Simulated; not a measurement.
Run report: TlF3, field-gradient calculation

System: TlF3 (Pnma, 16 atoms in the cell).
Method: DFT, r2SCAN, plane-wave PAW, default files, scalar-relativistic, no spin polarisation.

It belongs to a series of runs on one base structure; here: functional r2SCAN at the relaxed positions. Figures and captions count atoms from 1; the log counts them from 0 in places.

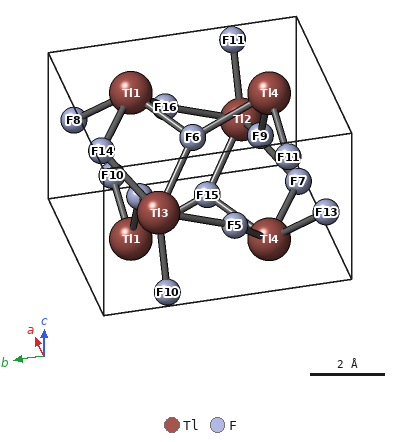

Fig. 1: The structure as given in the input (ball-and-stick view of the cell of the calculation, seen at an oblique angle; atoms are numbered from 1 in the order of the input).

**Input file**
```yaml
crystal:
  lattice:
    - [5.93318984, 0.0, 0.0]
    - [0.0, 7.00645621, 0.0]
    - [0.0, 0.0, 4.80009224]
  atoms:
    - { symbol: Tl, position: [0.6290278336, 0.75, 0.9605141478] }
    - { symbol: Tl, position: [0.8709721664, 0.25, 0.4605141478] }
    - { symbol: Tl, position: [0.1290278336, 0.75, 0.5394858522] }
    - { symbol: Tl, position: [0.3709721664, 0.25, 0.0394858522] }
    - { symbol: F, position: [0.1660363026, 0.4337979574, 0.345043462] }
    - { symbol: F, position: [0.3339636974, 0.5662020426, 0.845043462] }
    - { symbol: F, position: [0.6660363026, 0.0662020426, 0.154956538] }
    - { symbol: F, position: [0.8339636974, 0.9337979574, 0.654956538] }
    - { symbol: F, position: [0.5303543056, 0.25, 0.6226936163] }
    - { symbol: F, position: [0.9696456944, 0.75, 0.1226936163] }
    - { symbol: F, position: [0.0303543056, 0.25, 0.8773063837] }
    - { symbol: F, position: [0.4696456944, 0.75, 0.3773063837] }
    - { symbol: F, position: [0.1660363026, 0.0662020426, 0.345043462] }
    - { symbol: F, position: [0.3339636974, 0.9337979574, 0.845043462] }
    - { symbol: F, position: [0.6660363026, 0.4337979574, 0.154956538] }
    - { symbol: F, position: [0.8339636974, 0.5662020426, 0.654956538] }
kpoints:
  mp_grid: { grid: [5, 4, 6] }
scf:
  occupations: { method: fermi_dirac, width: 0.01 }
hamiltonian:
  xc: r2scan
  pseudopotentials: { kind: paw }
output:
  forces: true
  stress: true
  populations: true
  efg: { contact_densities: true }
```

Run on 4 threads of Arm Neoverse V2, 24 GiB of memory available, shared host.

Run as:
```bash
dft run input.yaml --threads 4 --pin off --max-ram 8192MiB --backend cpu --events-out ev --progress --plain --runs-dir out
```

**What the program printed**
```
Tl: output.efg is read without spin–orbit coupling, which moves field gradients at and beside such atoms by some per cent and up to a factor of two; PAW files take it under magnetization.noncollinear and magnetization.spin_orbit
Engine: dft, aarch64-unknown-linux-gnu
Pseudopotentials: kind: paw
Pseudopotential: Tl, paw, valence charge 13, recommended cutoff 500 eV (meta_gga), Tl.paw
Pseudopotential: F, paw, valence charge 7, recommended cutoff 500 eV (meta_gga), F.paw
Functional definition: r2SCAN
  parameter k0 = 0.174
  parameter k1 = 0.065
  parameter a1 = 4.9479
  exchange = r2scan_x(k0 = k0, k1 = k1, a1 = a1)
  correlation = r2scan_c
Crystal: 16 atoms, lattice volume = 199.543 Å³
Basis set: ecut = 500 eV, 5069 PW (Γ), exchange–correlation on 180×216×144 points (64 copies of the dense FFT grid, shifted against one another)
Bands: 84, of which v1, the nominal top of the filled ones, is band 68 counted from 1 (67 counted from 0)
Symmetry: 8 space group operations
Space group: Pnma (ITA 62), of the structure as read, at distance tolerance 5.8e-5 Å
k-points: 36 of 120
Non-local potential: Tl, projectors of the file, l = 0: 2, l = 1: 2, l = 2: 2, l = 3: 1
Non-local potential: F, projectors of the file, l = 0: 2, l = 1: 2, l = 2: 1
PAW form: soft (Blöchl's): semilocal exchange-correlation on the pseudo side does not see the compensation charge
PAW frozen core: Tl, regenerated for the run's functional (the file was generated under x = pbe(κ = 0.804, μ = 0.2195149727645171), c = pbe(β = 0.06672455060314922))
PAW frozen core: F, regenerated for the run's functional (the file was generated under x = pbe(κ = 0.804, μ = 0.2195149727645171), c = pbe(β = 0.06672455060314922))
PAW one-centre angular grid: Tl, 590 points (default); XC on 160 Gauss nodes
PAW one-centre angular grid: F, 302 points (default); XC on 160 Gauss nodes
Initial density: superposition of atomic densities (neutral atoms: chi_scale 0, normalization atom), corrected by the library's trained network
Initial wavefunctions: pseudopotential atomic-orbital guess
Functional: x = r2scan, c = r2scan; τ floored in thin density (d = 2e-4 eV/Å³)
SCF iter   1: F=—  HF=-55548.569707 eV  |F-HF|=—  |Δ(HF+E_count)|=         —  Δρ=1.54e-2  dr2=3.60e-1  dr2_τ=5.09e-1  ethr=1.77e-3  ⟨swp⟩=6.0  Hψ=11542  notcnv=0  defer=10
preconditioner: auto → Resta (q_TF=auto, 2.559 Å⁻¹)  ε∞=3.9  [insulator: Δε(μ)=1.999 eV  Ē_g=18.001 eV  σ=0.010 eV  W_gap=1.00  n_scr=54 (ndim 8)  ℏωp=30.7 eV  f_vac=0.056  D(μ)=0.00/eV (n_scr^D=0)  ε∞_Penn≈3.9]
SCF iter   2: F=—  HF=-55548.691820 eV  |F-HF|=—  |Δ(HF+E_count)|=   1.22e-1  Δρ=7.87e-3  dr2=6.57e-2  dr2_τ=6.50e-3  ethr=2.65e-4  ⟨swp⟩=2.4  Hψ=5411  notcnv=0  defer=432
SCF iter   3: F=—  HF=-55548.686092 eV  |F-HF|=—  |Δ(HF+E_count)|=   5.73e-3  Δρ=2.24e-3  dr2=9.57e-3  dr2_τ=8.41e-4  ethr=4.83e-5  ⟨swp⟩=2.0  Hψ=2736  notcnv=0  defer=432
SCF iter   4: F=—  HF=-55548.684238 eV  |F-HF|=—  |Δ(HF+E_count)|=   1.85e-3  Δρ=4.84e-4  dr2=3.25e-4  dr2_τ=5.06e-5  ethr=7.04e-6  ⟨swp⟩=2.0  Hψ=4022  notcnv=0  defer=432
SCF iter   5: F=—  HF=-55548.684370 eV  |F-HF|=—  |Δ(HF+E_count)|=   1.32e-4  Δρ=1.82e-4  dr2=6.00e-5  dr2_τ=5.23e-6  ethr=2.39e-7  ⟨swp⟩=2.4  Hψ=4649  notcnv=0  defer=432
SCF iter   6: F=—  HF=-55548.684508 eV  |F-HF|=—  |Δ(HF+E_count)|=   1.38e-4  Δρ=9.98e-5  dr2=1.49e-5  dr2_τ=1.28e-6  ethr=4.41e-8  ⟨swp⟩=2.0  Hψ=4828  notcnv=0  defer=432
SCF iter   7: F=—  HF=-55548.684506 eV  |F-HF|=—  |Δ(HF+E_count)|=   2.55e-6  Δρ=1.94e-5  dr2=6.57e-7  dr2_τ=1.13e-7  ethr=1.09e-8  ⟨swp⟩=2.0  Hψ=4784  notcnv=0  defer=432
SCF iter   8: F=-55548.684507 eV  HF=-55548.684507 eV  |F-HF|=8.53e-9  |Δ(HF+E_count)|=   6.03e-7  Δρ=4.85e-6  dr2=5.16e-8  dr2_τ=3.10e-9  ethr=7.35e-11  ⟨swp⟩=9.4  Hψ=13938  notcnv=0
SCF 1 converged in 8 iterations: F = -55548.684507 eV  dr2 = 5.16e-8
  greatest PAW one-centre occupation: 0.977 electrons in one spin orbital (limit 2), on the Tl atom at site 3 (counted from 0), in its partial waves of l = 2
SCF converged after 8 iterations
Free energy (F): -55548.684507 eV
Harris-Foulkes:  -55548.684507 eV  (|F-HF|=8.53e-9)
Internal energy: -55548.684507 eV  (E = F + TS)
E sigma→0 (E₀):  -55548.684507 eV
Fermi energy:    5.003551 eV
--- Per-component energies (eV) ---
  E_band       = -401.002873
  E_kinetic    = 3869.077480
  E_local      = -9649.020931  (includes V_loc(G=0)·N_el)
  E_nonlocal   = 2158.262813
  E_hartree    = 3551.266439
  E_xc         = -1790.832889
  E_vxc        = -1970.969343  (∫ρ·V_xc dr)
  E_paw        = -43271.838163  (= ΣΔE_a)
  E_vpaw       = -2054.749618  (= ΣTr[D̂ρ^β])
  E_aug_tail   = 0.012158  (compensation charges beyond the density's cutoff)
  E_vtau       = 143.836274  (kinetic-family band-sum trace: ∫τ·v_τ [+ j·A + Jᵃ·Aᵃ] dr)
  E_ewald      = -10419.393759
  E_core_change = 3.782346  (= ΣΔE_core)
  E_smearing   = -0.000000  (= −TS)
  E_closure    = 0.000000  (closes the sum)
  Σ components = -55548.684507   (vs F -55548.684507, Δ=0.00e0)
--- Forces (eV/Å), atoms counted from 1 ---
  atom   1  Tl     0.03603842     0.00000000     0.03981916
  atom   2  Tl    -0.03603842     0.00000000     0.03981916
  atom   3  Tl     0.03603842     0.00000000    -0.03981916
  atom   4  Tl    -0.03603842     0.00000000    -0.03981916
  atom   5  F     -0.07356954    -0.07961545     0.00154573
  atom   6  F      0.07356954     0.07961545     0.00154573
  atom   7  F     -0.07356954     0.07961545    -0.00154573
  atom   8  F      0.07356954    -0.07961545    -0.00154573
  atom   9  F      0.13077973     0.00000000     0.07790445
  atom  10  F     -0.13077973     0.00000000     0.07790445
  atom  11  F      0.13077973    -0.00000000    -0.07790445
  atom  12  F     -0.13077973    -0.00000000    -0.07790445
  atom  13  F     -0.07356954     0.07961545     0.00154573
  atom  14  F      0.07356954    -0.07961545     0.00154573
  atom  15  F     -0.07356954    -0.07961545    -0.00154573
  atom  16  F      0.07356954     0.07961545    -0.00154573
  max |Σ_I F_I| component: 5.55e-17 eV/Å
--- Stress (GPa, compression-positive) ---
       -1.515394       0.000000       0.000000
        0.000000      -0.773343       0.000000
        0.000000       0.000000      -1.036513
  P = ⅓ Tr σ = -1.1084 GPa (-11.084 kbar)
--- PAW observables at the nuclei: V_zz in 10²¹ V/m², potentials from the cell's mean, atoms counted from 1 ---
  atom   1  Tl V_zz =   -13.607157   η = 0.0173   by run symmetry: allowed
            electrostatic potential = -17132.118071 V   contact ρ = 15275771.382578 e/Å³
  atom   2  Tl V_zz =   -13.607157   η = 0.0173   by run symmetry: allowed
            electrostatic potential = -17132.118071 V   contact ρ = 15275771.382578 e/Å³
  atom   3  Tl V_zz =   -13.607157   η = 0.0173   by run symmetry: allowed
            electrostatic potential = -17132.118071 V   contact ρ = 15275771.382578 e/Å³
  atom   4  Tl V_zz =   -13.607157   η = 0.0173   by run symmetry: allowed
            electrostatic potential = -17132.118071 V   contact ρ = 15275771.382578 e/Å³
  atom   5  F  V_zz =   -11.165230   η = 0.1315   by run symmetry: allowed
            electrostatic potential = -741.405763 V   contact ρ = 3121.874545 e/Å³
  atom   6  F  V_zz =   -11.165230   η = 0.1315   by run symmetry: allowed
            electrostatic potential = -741.405763 V   contact ρ = 3121.874545 e/Å³
  atom   7  F  V_zz =   -11.165230   η = 0.1315   by run symmetry: allowed
            electrostatic potential = -741.405763 V   contact ρ = 3121.874545 e/Å³
  atom   8  F  V_zz =   -11.165230   η = 0.1315   by run symmetry: allowed
            electrostatic potential = -741.405763 V   contact ρ = 3121.874545 e/Å³
  atom   9  F  V_zz =   +13.957076   η = 0.6175   by run symmetry: allowed
            electrostatic potential = -741.597610 V   contact ρ = 3121.745138 e/Å³
  atom  10  F  V_zz =   +13.957076   η = 0.6175   by run symmetry: allowed
            electrostatic potential = -741.597610 V   contact ρ = 3121.745138 e/Å³
  atom  11  F  V_zz =   +13.957076   η = 0.6175   by run symmetry: allowed
            electrostatic potential = -741.597610 V   contact ρ = 3121.745138 e/Å³
  atom  12  F  V_zz =   +13.957076   η = 0.6175   by run symmetry: allowed
            electrostatic potential = -741.597610 V   contact ρ = 3121.745138 e/Å³
  atom  13  F  V_zz =   -11.165230   η = 0.1315   by run symmetry: allowed
            electrostatic potential = -741.405763 V   contact ρ = 3121.874545 e/Å³
  atom  14  F  V_zz =   -11.165230   η = 0.1315   by run symmetry: allowed
            electrostatic potential = -741.405763 V   contact ρ = 3121.874545 e/Å³
  atom  15  F  V_zz =   -11.165230   η = 0.1315   by run symmetry: allowed
            electrostatic potential = -741.405763 V   contact ρ = 3121.874545 e/Å³
  atom  16  F  V_zz =   -11.165230   η = 0.1315   by run symmetry: allowed
            electrostatic potential = -741.405763 V   contact ρ = 3121.874545 e/Å³
--- Band table (eV; the first three rows and the last of 36) ---
  k-point 0: bands = ["-17.9385", "-17.3507", "-17.3462", "-17.3363", "-17.2990", "-17.1075", "-17.0737", "-17.0356", "-17.0320", "-17.0264", "-16.9477", "-16.8759", "-4.6847", "-4.6800", "-4.6279", "-4.5720", "-4.5152", "-4.4681", "-4.3772", "-4.3489", "-4.3232", "-4.3000", "-4.2700", "-4.2045", "-4.0229", "-3.9918", "-3.9818", "-3.9412", "-3.9062", "-3.9042", "-3.8990", "-3.8624", "-1.2909", "-0.5028", "-0.3608", "0.9690", "1.0706", "1.1656", "1.2344", "1.7500", "1.7813", "1.9627", "2.1033", "2.1346", "2.1966", "2.2228", "2.6694", "2.7270", "2.8298", "2.9792", "3.0307", "3.0511", "3.1053", "3.2637", "3.3041", "3.3685", "3.3778", "3.4735", "3.5005", "3.5353", "3.7078", "3.7235", "3.7366", "3.7525", "3.8884", "3.9530", "3.9967", "4.0010", "5.9215", "9.0332", "9.6393", "9.9951", "14.4147", "15.3134", "15.6114", "16.5269", "16.8185", "17.0921", "17.4487", "17.9387", "17.9918", "18.1139", "18.3368", "19.4551"]
  k-point 1: bands = ["-17.8935", "-17.3596", "-17.3389", "-17.3328", "-17.2838", "-17.0966", "-17.0930", "-17.0891", "-17.0376", "-16.9951", "-16.9580", "-16.8921", "-4.7098", "-4.6840", "-4.5842", "-4.5413", "-4.5230", "-4.4895", "-4.3490", "-4.3480", "-4.3447", "-4.2942", "-4.2617", "-4.1847", "-4.0330", "-3.9996", "-3.9964", "-3.9739", "-3.9219", "-3.9116", "-3.8894", "-3.8545", "-1.1718", "-0.6254", "-0.4212", "0.9736", "1.0812", "1.1331", "1.3396", "1.4146", "1.8272", "2.0100", "2.0833", "2.1749", "2.2195", "2.2428", "2.5502", "2.7590", "2.8939", "2.9001", "2.9918", "3.0640", "3.1828", "3.2928", "3.3471", "3.4038", "3.4213", "3.4505", "3.5735", "3.5935", "3.6147", "3.6949", "3.7243", "3.7317", "3.7902", "3.9020", "3.9890", "4.0276", "6.4317", "9.0774", "9.6109", "9.8866", "14.5336", "15.1070", "15.7039", "16.4141", "16.6069", "17.1498", "17.1937", "17.3309", "17.5810", "18.3955", "19.1187", "19.2592"]
  k-point 2: bands = ["-17.7698", "-17.4431", "-17.3206", "-17.2834", "-17.2807", "-17.1451", "-17.1117", "-17.0668", "-17.0463", "-16.9867", "-16.9842", "-16.9333", "-4.7393", "-4.6943", "-4.5369", "-4.5237", "-4.5082", "-4.5001", "-4.3666", "-4.3500", "-4.2960", "-4.2757", "-4.1992", "-4.1378", "-4.0687", "-4.0493", "-4.0307", "-4.0286", "-3.9564", "-3.9460", "-3.8799", "-3.8328", "-0.8388", "-0.7843", "-0.5750", "0.4942", "1.0649", "1.0992", "1.5177", "1.5356", "1.6589", "1.6792", "2.2044", "2.3086", "2.3376", "2.3752", "2.4272", "2.7276", "2.9886", "3.0077", "3.0100", "3.1435", "3.2203", "3.2618", "3.2764", "3.3187", "3.4165", "3.4319", "3.5141", "3.5811", "3.6237", "3.6529", "3.7404", "3.7531", "3.8089", "3.8398", "4.0085", "4.0352", "7.4885", "9.1756", "9.4765", "9.5192", "14.9183", "14.9457", "15.5219", "16.0067", "16.3724", "16.4494", "16.8966", "17.6092", "17.9114", "18.4535", "18.5877", "18.7826"]
  k-point 35: bands = ["-17.4569", "-17.4569", "-17.4081", "-17.4081", "-17.2340", "-17.2340", "-17.1871", "-17.1871", "-16.9529", "-16.9529", "-16.9517", "-16.9517", "-4.5161", "-4.5161", "-4.4724", "-4.4724", "-4.4263", "-4.4263", "-4.3582", "-4.3582", "-4.3334", "-4.3334", "-4.2743", "-4.2743", "-4.1300", "-4.1300", "-4.1102", "-4.1102", "-3.9756", "-3.9756", "-3.9597", "-3.9597", "-0.3691", "-0.3691", "-0.3309", "-0.3309", "1.3262", "1.3262", "1.3822", "1.3822", "1.7131", "1.7131", "2.0839", "2.0839", "2.1502", "2.1502", "2.2395", "2.2395", "3.0844", "3.0844", "3.1057", "3.1057", "3.2927", "3.2927", "3.3590", "3.3590", "3.5273", "3.5273", "3.5924", "3.5924", "3.7148", "3.7148", "3.7487", "3.7487", "3.8452", "3.8452", "3.8739", "3.8739", "9.1731", "9.1731", "9.2081", "9.2081", "14.5623", "14.5623", "14.8779", "14.8779", "16.6770", "16.6770", "17.3757", "17.3757", "18.9748", "18.9748", "19.0264", "19.0264"]
--- Löwdin populations: 16 sites ---
  site symbol       q [e]
     0     Tl     11.5844
     1     Tl     11.5844
     2     Tl     11.5844
     3     Tl     11.5844
     4      F      7.4386
     5      F      7.4386
     6      F      7.4386
     7      F      7.4386
     8      F      7.4450
     9      F      7.4450
    10      F      7.4450
    11      F      7.4450
    12      F      7.4386
    13      F      7.4386
    14      F      7.4386
    15      F      7.4386
  spilling = 0.002746 (of n_electrons = 136.000000)
```

**File populations.tsv**
```
# site	symbol	l	j	q
# orbitals = lowdin
# n_electrons = 136.000000
# spilling = 0.002746
0	Tl	0_6S	-	0.710800
0	Tl	1_6P	-	0.890828
0	Tl	2_5D	-	9.982771
1	Tl	0_6S	-	0.710800
1	Tl	1_6P	-	0.890828
1	Tl	2_5D	-	9.982771
2	Tl	0_6S	-	0.710800
2	Tl	1_6P	-	0.890828
2	Tl	2_5D	-	9.982771
3	Tl	0_6S	-	0.710800
3	Tl	1_6P	-	0.890828
3	Tl	2_5D	-	9.982771
4	F	0_2S	-	1.876425
4	F	1_2P	-	5.562178
5	F	0_2S	-	1.876425
5	F	1_2P	-	5.562178
6	F	0_2S	-	1.876425
6	F	1_2P	-	5.562178
7	F	0_2S	-	1.876425
7	F	1_2P	-	5.562178
8	F	0_2S	-	1.874171
8	F	1_2P	-	5.570852
9	F	0_2S	-	1.874171
9	F	1_2P	-	5.570852
10	F	0_2S	-	1.874171
10	F	1_2P	-	5.570852
11	F	0_2S	-	1.874171
11	F	1_2P	-	5.570852
12	F	0_2S	-	1.876425
12	F	1_2P	-	5.562178
13	F	0_2S	-	1.876425
13	F	1_2P	-	5.562178
14	F	0_2S	-	1.876425
14	F	1_2P	-	5.562178
15	F	0_2S	-	1.876425
15	F	1_2P	-	5.562178
```

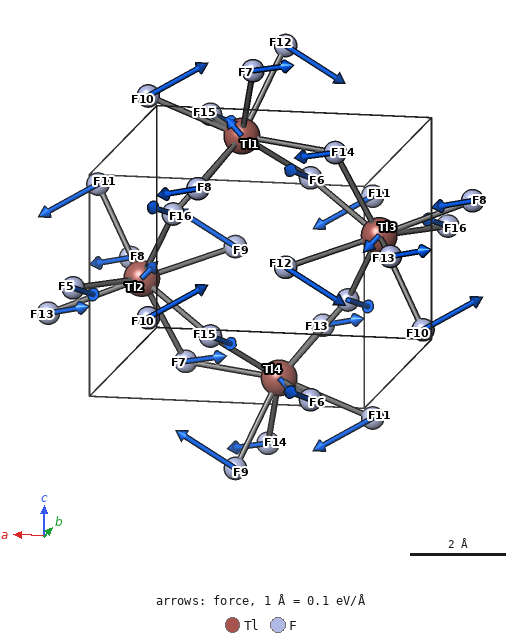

Fig. 2: Forces on the atoms as blue arrows (ball-and-stick view of the cell of the calculation, seen at an oblique angle; bonded neighbours outside the cell are drawn too; atoms are numbered from 1 in the order of the input). The largest act on F9, F10, F11, F12 (0.15 eV/Å); F5, F6, F7, F8, F13, F14 and 2 more (0.11 eV/Å); all 4 Tl atoms (0.05 eV/Å). The geometry is not a stationary point of this energy.

**Summary**

| quantity | value |
| --- | --- |
| outcome | converged |
| space group (tolerance 0.01 Å) | Pnma (62) |
| electrons treated | 136 |
| free energy | −55548.6845 eV |
| Fermi energy | 5.004 eV |
| gap on the k-point mesh | 1.86 eV |
| pressure | −1.11 GPa |
| field gradient V_zz (10²¹ V/m²) | Tl −13.61, Tl −13.61, Tl −13.61, Tl −13.61, F −11.17, F −11.17, F −11.17, F −11.17 (the first 8 of 16 sites) |
| largest force (length of the vector) | 0.152 eV/Å |
| wall time | 22 s (CPU time 85 s) |
| peak memory | 1.4 GiB |

**Notes**

Warnings of the run: the field gradients leave out spin–orbit coupling. Spin–orbit coupling is left out, which matters for Tl.
